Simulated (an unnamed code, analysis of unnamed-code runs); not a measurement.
## Migration in Li2CdCl4 (Imma): V_Li hop (4.4 Å), charge 0

Wanted: path and barrier of a jump of Li in Li2CdCl4 (Imma) at charge 0. The case: V_Li hop (4.4 Å), in a cell of 56 host atoms with 1 Li taken out.

Method: plane-wave PAW DFT, PBEsol; nudged elastic band between two relaxed defect structures, in the unnamed code.

**1. The structure**

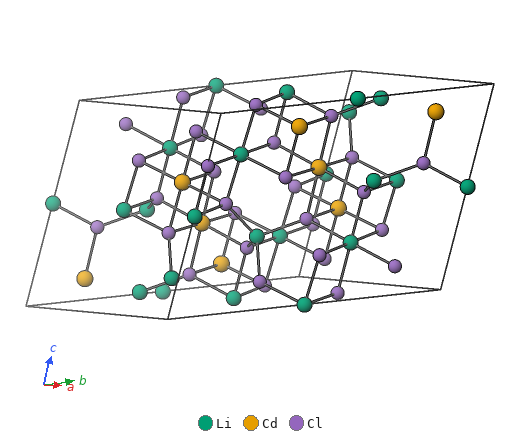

The starting structure, seen slightly off an axis (lithium teal, cadmium orange, chlorine purple). Bonds to atoms that aren't drawn are left out. Some periodic images of atoms are drawn too.

The cell holds 55 atoms: 15 Li, 8 Cd and 32 Cl. Cell: a = 12.949 Å, b = 12.809 Å, c = 10.609 Å, α = 66.4°, β = 65.0°, γ = 48.6°. It derives from Li2CdCl4 (space group Imma). Nearest the centre at fractional (0.624, 0.624, 0.126): Li15 at 2.18 Å, Cl37 at 2.63 Å, Cl43 at 2.68 Å, Cl54 at 2.76 Å, Cl47 at 2.76 Å, Cl33 at 2.76 Å, Cl26 at 2.76 Å, Cd18 at 3.71 Å.

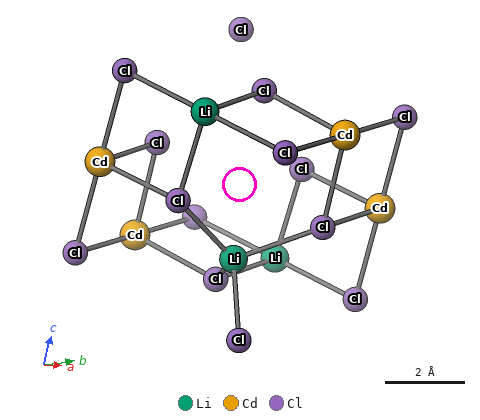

The atoms within 5 Å of the centre. A ring marks the middle of the ideal hop wherever no atom is near it. Bonds to atoms that aren't drawn are left out.

The cell's shortest repeat is 10.6 Å.

**2. Relaxation of the start point, charge 0**

The ends come first: from an unrelaxed start the top is counted from too high an energy, and the barrier comes out too low. Small random displacements break the symmetry of the ideal sites, so that the defect can distort if it gains by it. The cell holds an odd number of electrons, so the run is spin-polarised with the moment held at 1 μB.

File q0_M1.start/input.yaml:

```yaml
crystal:
  lattice:
    - [0.0, 7.62069338, 10.46883164]
    - [7.38023042, 0.0, 10.46883164]
    - [7.38023042, 7.62069338, 0.0]
  atoms:
    - { symbol: Li, position: [0.19605462, 0.44605462, 0.05394538] }
    - { symbol: Li, position: [0.69605462, 0.94605462, 0.55394538] }
    - { symbol: Li, position: [0.94605462, 0.19605462, 0.80394538] }
    - { symbol: Li, position: [0.125, 0.625, 0.625] }
    - { symbol: Li, position: [0.375, 0.875, 0.875] }
    - { symbol: Li, position: [0.625, 0.125, 0.125] }
    - { symbol: Li, position: [0.875, 0.375, 0.375] }
    - { symbol: Li, position: [0.125, 0.125, 0.125] }
    - { symbol: Li, position: [0.375, 0.375, 0.375] }
    - { symbol: Li, position: [0.625, 0.625, 0.625] }
    - { symbol: Li, position: [0.875, 0.875, 0.875] }
    - { symbol: Li, position: [0.05394538, 0.80394538, 0.19605462] }
    - { symbol: Li, position: [0.30394538, 0.05394538, 0.44605462] }
    - { symbol: Li, position: [0.55394538, 0.30394538, 0.69605462] }
    - { symbol: Li, position: [0.80394538, 0.55394538, 0.94605462] }
    - { symbol: Cd, position: [0.0, 0.0, 0.5] }
    - { symbol: Cd, position: [0.25, 0.25, 0.75] }
    - { symbol: Cd, position: [0.5, 0.5, 0.0] }
    - { symbol: Cd, position: [0.75, 0.75, 0.25] }
    - { symbol: Cd, position: [0.0, 0.5, 0.5] }
    - { symbol: Cd, position: [0.25, 0.75, 0.75] }
    - { symbol: Cd, position: [0.5, 0.0, 0.0] }
    - { symbol: Cd, position: [0.75, 0.25, 0.25] }
    - { symbol: Cl, position: [0.13698115, 0.11817834, 0.88182166] }
    - { symbol: Cl, position: [0.38698115, 0.36817834, 0.13182166] }
    - { symbol: Cl, position: [0.63698115, 0.61817834, 0.38182166] }
    - { symbol: Cl, position: [0.88698115, 0.86817834, 0.63182166] }
    - { symbol: Cl, position: [0.24656242, 0.7496538, 0.50343758] }
    - { symbol: Cl, position: [0.49656242, 0.9996538, 0.75343758] }
    - { symbol: Cl, position: [0.74656242, 0.2496538, 0.00343758] }
    - { symbol: Cl, position: [0.99656242, 0.4996538, 0.25343758] }
    - { symbol: Cl, position: [0.11817834, 0.63698115, 0.86301885] }
    - { symbol: Cl, position: [0.36817834, 0.88698115, 0.11301885] }
    - { symbol: Cl, position: [0.61817834, 0.13698115, 0.36301885] }
    - { symbol: Cl, position: [0.86817834, 0.38698115, 0.61301885] }
    - { symbol: Cl, position: [0.2496538, 0.24656242, 0.0003462] }
    - { symbol: Cl, position: [0.4996538, 0.49656242, 0.2503462] }
    - { symbol: Cl, position: [0.7496538, 0.74656242, 0.5003462] }
    - { symbol: Cl, position: [0.9996538, 0.99656242, 0.7503462] }
    - { symbol: Cl, position: [0.0003462, 0.00343758, 0.2496538] }
    - { symbol: Cl, position: [0.2503462, 0.25343758, 0.4996538] }
    - { symbol: Cl, position: [0.5003462, 0.50343758, 0.7496538] }
    - { symbol: Cl, position: [0.7503462, 0.75343758, 0.9996538] }
    - { symbol: Cl, position: [0.13182166, 0.61301885, 0.38698115] }
    - { symbol: Cl, position: [0.38182166, 0.86301885, 0.63698115] }
    - { symbol: Cl, position: [0.63182166, 0.11301885, 0.88698115] }
    - { symbol: Cl, position: [0.88182166, 0.36301885, 0.13698115] }
    - { symbol: Cl, position: [0.00343758, 0.5003462, 0.74656242] }
    - { symbol: Cl, position: [0.25343758, 0.7503462, 0.99656242] }
    - { symbol: Cl, position: [0.50343758, 0.0003462, 0.24656242] }
    - { symbol: Cl, position: [0.75343758, 0.2503462, 0.49656242] }
    - { symbol: Cl, position: [0.11301885, 0.13182166, 0.36817834] }
    - { symbol: Cl, position: [0.36301885, 0.38182166, 0.61817834] }
    - { symbol: Cl, position: [0.61301885, 0.63182166, 0.86817834] }
    - { symbol: Cl, position: [0.86301885, 0.88182166, 0.11817834] }
basis:
  ecutwfc: 420
  xc_grid: 2
hamiltonian:
  xc: pbesol
kpoints:
  mp_grid: { grid: [1, 1, 1], shift: [0.25, 0.25, 0.25] }
magnetization:
  spin_polarized: true
  initial_magnetization: 1
  spin_locking: { lock_magnetization: hard }
scf:
  occupations: { method: fixed }
  max_iter: 150
output:
  forces: true
relax:
  f_tol: 0.02
  max_steps: 70
  random_displacement: { amplitude: 0.03, seed: 4936 }
```

On the command line:

```sh
$ dft run input.yaml --threads 4 --pin off --max-ram 14131MiB --backend cpu --events-out ev --progress --plain --runs-dir out
```

Numbers of over 12 decimals in the logs are rounded to 6 here.

The log of the run:

```text
[... repeated set-up lines and file paths are left out, and long positions are rounded to six places ...]
The last accepted step is kept in <dir> (removed where the run ends without a failure and the disk answers)
Engine: dft, x86_64-unknown-linux-gnu
Pseudopotentials: kind: paw
Pseudopotential: Li, paw, valence charge 3, recommended cutoff 420 eV (normal), Li.paw
Pseudopotential: Cd, paw, valence charge 20, recommended cutoff 420 eV (normal), Cd.paw
Pseudopotential: Cl, paw, valence charge 7, recommended cutoff 420 eV (normal), Cl.paw
Functional definition: PBEsol
  exchange = pbesol_x
  correlation = pbesol_c
Crystal: 55 atoms, lattice volume = 1177.586 Å³
Basis set: ecut = 420 eV, 23051 PW (Γ), exchange–correlation on 180×180×144 points (8 copies of the dense FFT grid, shifted against one another)
Bands: 270, of which v1, the nominal top of the filled ones, is band 215 counted from 1 (214 counted from 0)
Symmetry: 1 space group operations
k-points: 1
Non-local potential: Li, projectors of the file, l = 0: 3, l = 1: 2, l = 2: 1
Non-local potential: Cd, projectors of the file, l = 0: 3, l = 1: 2, l = 2: 2, l = 3: 1
Non-local potential: Cl, projectors of the file, l = 0: 2, l = 1: 2, l = 2: 2
PAW form: soft (Blöchl's): semilocal exchange-correlation on the pseudo side does not see the compensation charge
PAW frozen core: Cd, regenerated for the run's functional, and the local potential with it (the file was generated under x = pbe(κ = 0.804, μ = 0.219515), c = pbe(β = 0.066725))
PAW frozen core: Cl, regenerated for the run's functional, and the local potential with it (the file was generated under x = pbe(κ = 0.804, μ = 0.219515), c = pbe(β = 0.066725))
PAW one-centre angular grid: Li, 110 points (default); XC on 64 Gauss nodes
PAW one-centre angular grid: Cd, 590 points (default); XC on 64 Gauss nodes
PAW one-centre angular grid: Cl, 110 points (default); XC on 64 Gauss nodes
Initial density: superposition of atomic densities (chi_scale 0.1, normalization cell, long waves kept (reshape's long-wave potential 0.25 eV rms))
Starting moments: Σ|m| = 1 μB on 55 of 55 sites
Initial wavefunctions: pseudopotential atomic-orbital guess
Functional: x = pbesol(κ = 0.804, μ = 0.123457), c = pbesol(β = 0.046)
SCF iter   1: F=—  HF=-102579.045444 eV  |F-HF|=—  |Δ(HF+E_count)|=         —  Δρ=4.25e-2 (↑4.05e-2 ↓4.25e-2)  dr2=1.05e2  dr2_m=1.89e-1  M=1.000 μB ∫|m|=1.026 μB  β_m=0.30  ethr=3.10e-3  ⟨swp⟩=5.0  Hψ=1560  notcnv=0  defer=106
preconditioner: auto → Resta (q_TF=auto, 2.306 Å⁻¹)  ε∞=3.1  [insulator: Δε(μ)=0.061 eV  Ē_g=13.676 eV  n_scr=242 (ndim 8)  ℏωp=19.8 eV  f_vac=0.016  ε∞_Penn≈3.1]
spin=Collinear: Resta preconditioning applied to the charge; magnetization (m = ρ↑ − ρ↓) channel mixes plain (no charge-response kernel on spin).
SCF iter   2: F=—  HF=-102551.745975 eV  |F-HF|=—  |Δ(HF+E_count)|=    2.73e1  Δρ=2.08e-2 (↑1.93e-2 ↓2.08e-2)  dr2=2.76e1  dr2_m=7.92e-2  M=1.000 μB ∫|m|=1.034 μB  β_m=0.43  ethr=3.10e-3  ⟨swp⟩=3.0  Hψ=1029  notcnv=0  defer=102
SCF iter   3: F=—  HF=-102543.696425 eV  |F-HF|=—  |Δ(HF+E_count)|=    8.05e0  Δρ=1.26e-2 (↑5.19e-3 ↓1.26e-2)  dr2=6.13e0  dr2_m=3.03e-1  M=1.000 μB ∫|m|=1.092 μB  β_m=0.39  ethr=3.10e-3  ⟨swp⟩=3.0  Hψ=898  notcnv=0  defer=104
SCF iter   4: F=—  HF=-102543.018980 eV  |F-HF|=—  |Δ(HF+E_count)|=   6.77e-1  Δρ=6.12e-3 (↑3.98e-3 ↓6.12e-3)  dr2=1.19e0  dr2_m=4.89e-2  M=1.000 μB ∫|m|=1.058 μB  β_m=0.63  ethr=1.43e-3  ⟨swp⟩=2.0  Hψ=729  notcnv=0  defer=107
SCF iter   5: F=—  HF=-102542.955276 eV  |F-HF|=—  |Δ(HF+E_count)|=   6.37e-2  Δρ=5.32e-3 (↑1.76e-3 ↓5.32e-3)  dr2=1.10e0  dr2_m=5.90e-2  M=1.000 μB ∫|m|=1.087 μB  β_m=0.62  ethr=2.78e-4  ⟨swp⟩=2.0  Hψ=791  notcnv=0  defer=107
SCF iter   6: F=—  HF=-102542.904031 eV  |F-HF|=—  |Δ(HF+E_count)|=   5.12e-2  Δρ=4.31e-3 (↑7.56e-4 ↓4.31e-3)  dr2=6.19e-1  dr2_m=4.43e-2  M=1.000 μB ∫|m|=1.081 μB  β_m=0.52  ethr=2.56e-4  ⟨swp⟩=2.0  Hψ=727  notcnv=0  defer=107
SCF iter   7: F=—  HF=-102542.873874 eV  |F-HF|=—  |Δ(HF+E_count)|=   3.02e-2  Δρ=2.84e-3 (↑5.44e-4 ↓2.84e-3)  dr2=2.87e-1  dr2_m=2.04e-2  M=1.000 μB ∫|m|=1.080 μB  β_m=0.50  ethr=1.44e-4  ⟨swp⟩=2.0  Hψ=653  notcnv=0  defer=105
SCF iter   8: F=—  HF=-102542.883556 eV  |F-HF|=—  |Δ(HF+E_count)|=   9.68e-3  Δρ=3.26e-3 (↑3.10e-4 ↓3.26e-3)  dr2=3.13e-1  dr2_m=2.79e-2  M=1.000 μB ∫|m|=1.089 μB  β_m=0.44  ethr=6.69e-5  ⟨swp⟩=1.5  Hψ=511  notcnv=0  defer=102
SCF iter   9: F=—  HF=-102542.876302 eV  |F-HF|=—  |Δ(HF+E_count)|=   7.25e-3  Δρ=1.99e-3 (↑2.28e-4 ↓1.99e-3)  dr2=1.12e-1  dr2_m=1.06e-2  M=1.000 μB ∫|m|=1.084 μB  β_m=0.60  ethr=6.69e-5  ⟨swp⟩=1.0  Hψ=446  notcnv=0  defer=94
SCF iter  10: F=—  HF=-102542.874056 eV  |F-HF|=—  |Δ(HF+E_count)|=   2.25e-3  Δρ=1.59e-3 (↑1.47e-4 ↓1.59e-3)  dr2=7.58e-2  dr2_m=6.81e-3  M=1.000 μB ∫|m|=1.081 μB  β_m=0.58  ethr=2.62e-5  ⟨swp⟩=1.0  Hψ=446  notcnv=0  defer=94
SCF iter  11: F=—  HF=-102542.876178 eV  |F-HF|=—  |Δ(HF+E_count)|=   2.12e-3  Δρ=2.27e-3 (↑9.14e-5 ↓2.27e-3)  dr2=1.62e-1  dr2_m=1.37e-2  M=1.000 μB ∫|m|=1.091 μB  β_m=0.45  ethr=1.77e-5  ⟨swp⟩=2.0  Hψ=587  notcnv=0  defer=102
SCF iter  12: F=—  HF=-102542.873312 eV  |F-HF|=—  |Δ(HF+E_count)|=   2.87e-3  Δρ=4.45e-4 (↑6.36e-5 ↓4.45e-4)  dr2=5.66e-3  dr2_m=5.53e-4  M=1.000 μB ∫|m|=1.085 μB  β_m=0.46  ethr=1.77e-5  ⟨swp⟩=1.0  Hψ=446  notcnv=0  defer=94
SCF iter  13: F=—  HF=-102542.874505 eV  |F-HF|=—  |Δ(HF+E_count)|=   1.19e-3  Δρ=2.88e-4 (↑3.33e-5 ↓2.88e-4)  dr2=1.87e-3  dr2_m=2.44e-4  M=1.000 μB ∫|m|=1.086 μB  β_m=0.57  ethr=1.32e-6  ⟨swp⟩=1.0  Hψ=446  notcnv=0  defer=94
SCF iter  14: F=—  HF=-102542.874549 eV  |F-HF|=—  |Δ(HF+E_count)|=   4.38e-5  Δρ=1.90e-4 (↑2.84e-5 ↓1.90e-4)  dr2=1.26e-3  dr2_m=9.37e-5  M=1.000 μB ∫|m|=1.087 μB  β_m=0.44  ethr=4.37e-7  ⟨swp⟩=1.5  Hψ=586  notcnv=0  defer=94
SCF iter  15: F=—  HF=-102542.874468 eV  |F-HF|=—  |Δ(HF+E_count)|=   8.06e-5  Δρ=8.12e-5 (↑1.43e-5 ↓8.12e-5)  dr2=1.62e-4  dr2_m=2.07e-5  M=1.000 μB ∫|m|=1.087 μB  β_m=0.57  ethr=2.95e-7  ⟨swp⟩=1.5  Hψ=586  notcnv=0  defer=95
SCF iter  16: F=—  HF=-102542.874466 eV  |F-HF|=—  |Δ(HF+E_count)|=   2.23e-6  Δρ=7.73e-5 (↑7.35e-6 ↓7.73e-5)  dr2=1.76e-4  dr2_m=1.59e-5  M=1.000 μB ∫|m|=1.087 μB  β_m=0.56  ethr=3.78e-8  ⟨swp⟩=1.5  Hψ=586  notcnv=0  defer=95
SCF iter  17: F=—  HF=-102542.874466 eV  |F-HF|=—  |Δ(HF+E_count)|=   3.49e-7  Δρ=2.24e-5 (↑3.55e-6 ↓2.24e-5)  dr2=9.82e-6  dr2_m=1.48e-6  M=1.000 μB ∫|m|=1.087 μB  β_m=0.58  ethr=2.33e-9  ⟨swp⟩=2.0  Hψ=1229  notcnv=0
SCF iter  18: F=—  HF=-102542.874466 eV  |F-HF|=—  |Δ(HF+E_count)|=   6.31e-8  Δρ=1.90e-5 (↑1.83e-6 ↓1.90e-5)  dr2=1.04e-5  dr2_m=9.81e-7  M=1.000 μB ∫|m|=1.087 μB  β_m=0.54  ethr=2.29e-9  ⟨swp⟩=3.0  Hψ=1134  notcnv=0
SCF iter  19: F=—  HF=-102542.874466 eV  |F-HF|=—  |Δ(HF+E_count)|=   7.45e-8  Δρ=5.92e-6 (↑1.02e-6 ↓5.92e-6)  dr2=1.16e-6  dr2_m=9.64e-8  M=1.000 μB ∫|m|=1.088 μB  β_m=0.54  ethr=2.29e-9  ⟨swp⟩=1.5  Hψ=1001  notcnv=0
SCF iter  20: F=-102542.874465 eV  HF=-102542.874466 eV  |F-HF|=2.41e-7  |Δ(HF+E_count)|=   2.00e-8  Δρ=3.54e-6 (↑4.41e-7 ↓3.54e-6)  dr2=3.29e-7  dr2_m=3.45e-8  M=1.000 μB ∫|m|=1.088 μB  ethr=2.69e-10  ⟨swp⟩=1.5  Hψ=705  notcnv=0
SCF 1 converged in 20 iterations: F = -102542.874465 eV  dr2 = 3.29e-7
  greatest PAW one-centre occupation: 1.000 electrons in one spin orbital (limit 2), on the Cd atom at site 18 (counted from 0), in its partial waves of l = 0
relax step   1: F+E_penalty+E_count = -102542.87446546 eV  Δ(F+E_penalty+E_count) = +0.000e0 eV  max|allowed force component| = 3.532e-1 eV/Å  Δτ_max = 0.0000 Å  (20 SCF iters, dr2 threshold 1.00e-5 eV, accepted)
[... the SCF cycles and remarks between the steps are left out from here to the last step ...]
relax step   2: F+E_penalty+E_count = -102543.03918138 eV  Δ(F+E_penalty+E_count) = -1.647e-1 eV  max|allowed force component| = 1.129e-1 eV/Å  Δτ_max = 0.1040 Å  (10 SCF iters, dr2 threshold 7.80e-6 eV, accepted)
relax step   3: F+E_penalty+E_count = -102543.06253687 eV  Δ(F+E_penalty+E_count) = -2.336e-2 eV  max|allowed force component| = 4.200e-2 eV/Å  Δτ_max = 0.0385 Å  (12 SCF iters, dr2 threshold 7.97e-7 eV, accepted)
SCF iter   1: F=—  HF=-102543.072327 eV  |F-HF|=—  |Δ(HF+E_count)|=         —  Δρ=7.43e-4 (↑6.63e-4 ↓7.43e-4)  dr2=2.11e-2  dr2_m=1.84e-4  M=1.000 μB ∫|m|=1.096 μB  β_m=0.30  ethr=5.28e-5  ⟨swp⟩=5.0  Hψ=992  notcnv=0  defer=107
SCF iter   2: F=—  HF=-102543.067885 eV  |F-HF|=—  |Δ(HF+E_count)|=   4.44e-3  Δρ=4.58e-4 (↑4.08e-4 ↓4.58e-4)  dr2=7.73e-3  dr2_m=6.60e-5  M=1.000 μB ∫|m|=1.095 μB  β_m=0.48  ethr=4.93e-6  ⟨swp⟩=2.0  Hψ=849  notcnv=0  defer=107
SCF iter   3: F=—  HF=-102543.067024 eV  |F-HF|=—  |Δ(HF+E_count)|=   8.61e-4  Δρ=7.56e-4 (↑1.15e-4 ↓7.56e-4)  dr2=1.89e-2  dr2_m=1.39e-3  M=1.000 μB ∫|m|=1.096 μB  β_m=0.35  ethr=1.80e-6  ⟨swp⟩=2.0  Hψ=851  notcnv=0  defer=107  recentre
SCF iter   4: F=—  HF=-102543.066005 eV  |F-HF|=—  |Δ(HF+E_count)|=   1.02e-3  Δρ=1.09e-4 (↑8.39e-5 ↓1.09e-4)  dr2=3.37e-4  dr2_m=1.03e-5  M=1.000 μB ∫|m|=1.095 μB  β_m=0.44  ethr=1.80e-6  ⟨swp⟩=2.0  Hψ=579  notcnv=0  defer=94
SCF iter   5: F=—  HF=-102543.066118 eV  |F-HF|=—  |Δ(HF+E_count)|=   1.13e-4  Δρ=4.93e-5 (↑4.35e-5 ↓4.93e-5)  dr2=8.51e-5  dr2_m=9.94e-7  M=1.000 μB ∫|m|=1.095 μB  β_m=0.58  ethr=7.86e-8  ⟨swp⟩=2.5  Hψ=588  notcnv=0  defer=94
SCF iter   6: F=—  HF=-102543.067302 eV  |F-HF|=—  |Δ(HF+E_count)|=   1.18e-3  Δρ=1.72e-5 (↑7.56e-6 ↓1.72e-5)  dr2=1.02e-5  dr2_m=5.78e-7  M=1.000 μB ∫|m|=1.095 μB  β_m=0.56  ethr=1.98e-8  ⟨swp⟩=2.5  Hψ=847  notcnv=0  defer=94
SCF iter   7: F=—  HF=-102543.067302 eV  |F-HF|=—  |Δ(HF+E_count)|=   1.97e-7  Δρ=6.84e-6 (↑4.81e-6 ↓6.84e-6)  dr2=1.64e-6  dr2_m=6.05e-8  M=1.000 μB ∫|m|=1.095 μB  β_m=0.66  ethr=2.39e-9  ⟨swp⟩=2.5  Hψ=635  notcnv=0  defer=94
SCF iter   8: F=—  HF=-102543.067303 eV  |F-HF|=—  |Δ(HF+E_count)|=   8.91e-7  Δρ=3.95e-6 (↑1.83e-6 ↓3.95e-6)  dr2=5.51e-7  dr2_m=2.72e-8  M=1.000 μB ∫|m|=1.095 μB  β_m=0.66  ethr=3.82e-10  ⟨swp⟩=2.0  Hψ=756  notcnv=0  defer=94
iter 9 did not close the SCF: its close was put off for a magnetic moment that had not settled (scf_convergence_deferred on its scf_iter line)
SCF iter   9: F=-102543.067303 eV  HF=-102543.067303 eV  |F-HF|=3.68e-8  |Δ(HF+E_count)|=   9.97e-8  Δρ=1.50e-6 (↑6.46e-7 ↓1.50e-6)  dr2=8.62e-8  dr2_m=4.08e-9  M=1.000 μB ∫|m|=1.095 μB  β_m=0.62  ethr=2.33e-11  ⟨swp⟩=2.0  Hψ=1339  notcnv=0
SCF iter  10: F=-102543.067303 eV  HF=-102543.067303 eV  |F-HF|=1.22e-9  |Δ(HF+E_count)|=   1.26e-8  Δρ=4.69e-7 (↑2.67e-7 ↓4.69e-7)  dr2=8.73e-9  dr2_m=3.35e-10  M=1.000 μB ∫|m|=1.095 μB  ethr=2.01e-11  ⟨swp⟩=2.0  Hψ=1295  notcnv=0
SCF 4 converged in 10 iterations: F = -102543.067303 eV  dr2 = 8.73e-9
relax step   4: F+E_penalty+E_count = -102543.06730285 eV  Δ(F+E_penalty+E_count) = -4.766e-3 eV  max|allowed force component| = 1.767e-2 eV/Å  Δτ_max = 0.0280 Å  (10 SCF iters, accepted)
SCF converged after 10 iterations
Stability checked in part: among states of this total moment the steps that led to this state did not find it unstable. No probe was made; neither looks for a lower state of another moment (fixed_total_moment; see scf.lower_state_search)
Magnetization: 1.0000 μB (215.0000 up, 214.0000 down)
Absolute magnetization: 1.0932 μB (∫|ρ↑−ρ↓|, with the PAW one-centre terms)
Spin contamination: 0.0003 ħ² per cell (⟨S²⟩ above its minimum at these occupations)
Per-site moments (μB) at R_I (Å): [(-2.565421743340572e-5, 0.970543), (-2.493200073208538e-5, 0.970722), (-3.687704138950823e-5, 0.968540), [... 52 left out ...]
Free energy (F): -102543.067303 eV
Harris-Foulkes:  -102543.067303 eV  (|F-HF|=1.22e-9)
Internal energy: -102543.067303 eV  (E = F + TS)
E sigma→0 (E₀):  -102543.067303 eV
Fermi energy:    2.432883 (↑ 2.420124, ↓ 2.432883) eV
--- Per-component energies (eV) ---
  E_band       = -6392.535648
  E_kinetic    = 9513.784842
  E_local      = -48913.977941  (includes V_loc(G=0)·N_el)
  E_nonlocal   = 738.474412
  E_hartree    = 21274.518014
  E_xc         = -4948.356067
  E_vxc        = -5851.372195  (∫ρ·V_xc dr)
  E_paw        = -52957.075196  (= ΣΔE_a)
  E_vpaw       = -4428.484144  (= ΣTr[D̂ρ^β])
  E_aug_tail   = 0.003290  (compensation charges beyond the density's cutoff)
  E_ewald      = -27255.684162
  E_core_change = 5.245505  (= ΣΔE_core)
  E_smearing   = -0.000000  (= −TS)
  E_closure    = -0.000000  (closes the sum)
  Σ components = -102543.067303   (vs F -102543.067303, Δ=0.00e0)
--- Forces (eV/Å), atoms counted from 1 ---
  atom   1  Li     0.00510404    -0.00113908     0.00120995
  atom   2  Li     0.00160182    -0.00136836    -0.00251828
  [... 12 atoms left out ...]
  atom  15  Li    -0.00336310     0.00322785     0.00158966
  [... 2 atoms left out ...]
  atom  18  Cd     0.00487159     0.00228397    -0.00087300
  [... 3 atoms left out ...]
  atom  22  Cd    -0.00098814     0.00733464     0.00908824
  atom  23  Cd     0.00429511    -0.01155707    -0.00367850
  [... 2 atoms left out ...]
  atom  26  Cl    -0.00325494    -0.00200169     0.00216063
  [... 6 atoms left out ...]
  atom  33  Cl     0.00099572    -0.00312256     0.00076512
  [... 3 atoms left out ...]
  atom  37  Cl    -0.00705013     0.00348061    -0.00328997
  [... 5 atoms left out ...]
  atom  43  Cl    -0.00180942     0.00266089    -0.00218946
  [... 3 atoms left out ...]
  atom  47  Cl    -0.00538164     0.00361675     0.00215928
  [... 6 atoms left out ...]
  atom  54  Cl    -0.00514621    -0.00026840    -0.00033074
  [... 1 atom left out ...]
  max |Σ_I F_I| component: 1.94e-5 eV/Å
--- Relaxed structure (4 steps of the walk, 4 accepted, 0 SCFs on fresh bases) ---
  F+E_penalty+E_count = -102543.06730285 eV   max|allowed force component| = 1.767e-2 eV/Å
  atoms:
    - { symbol: Li, position: [0.196529, 0.446312, 0.052675] }
    - { symbol: Li, position: [0.696003, 0.946430, 0.553315] }
    [... 12 atoms left out ...]
    - { symbol: Li, position: [0.801005, 0.554938, 0.948709] }
    [... 2 atoms left out ...]
    - { symbol: Cd, position: [0.500185, 0.500384, 0.003120] }
    [... 3 atoms left out ...]
    - { symbol: Cd, position: [0.496362, -0.000911, 0.000904] }
    - { symbol: Cd, position: [0.746919, 0.253903, 0.249017] }
    [... 2 atoms left out ...]
    - { symbol: Cl, position: [0.644363, 0.614587, 0.385036] }
    [... 6 atoms left out ...]
    - { symbol: Cl, position: [0.364320, 0.894098, 0.105283] }
    [... 3 atoms left out ...]
    - { symbol: Cl, position: [0.502810, 0.492874, 0.247137] }
    [... 5 atoms left out ...]
    - { symbol: Cl, position: [0.749820, 0.754303, 0.999967] }
    [... 3 atoms left out ...]
    - { symbol: Cl, position: [0.883690, 0.361597, 0.136360] }
    [... 6 atoms left out ...]
    - { symbol: Cl, position: [0.613169, 0.632065, 0.866083] }
    [... 1 atom left out ...]
```

Elapsed: 93 s, on 4 threads of Intel Xeon Platinum 8124M at 3.00GHz (Skylake/Cascade Lake), shared host; peak memory 3.1 GiB.

(Part 1 of 5 ends here.)

[Logs are printed without paths, hosts, clocks, repeated set-up lines and the standing remarks that a program may print on its own settings, such as how far it seeks lower states.]

[Hosts, paths, dates, database ids (printed as entryN), source tags and the programs' standing remarks are cut or masked in the printed files.]
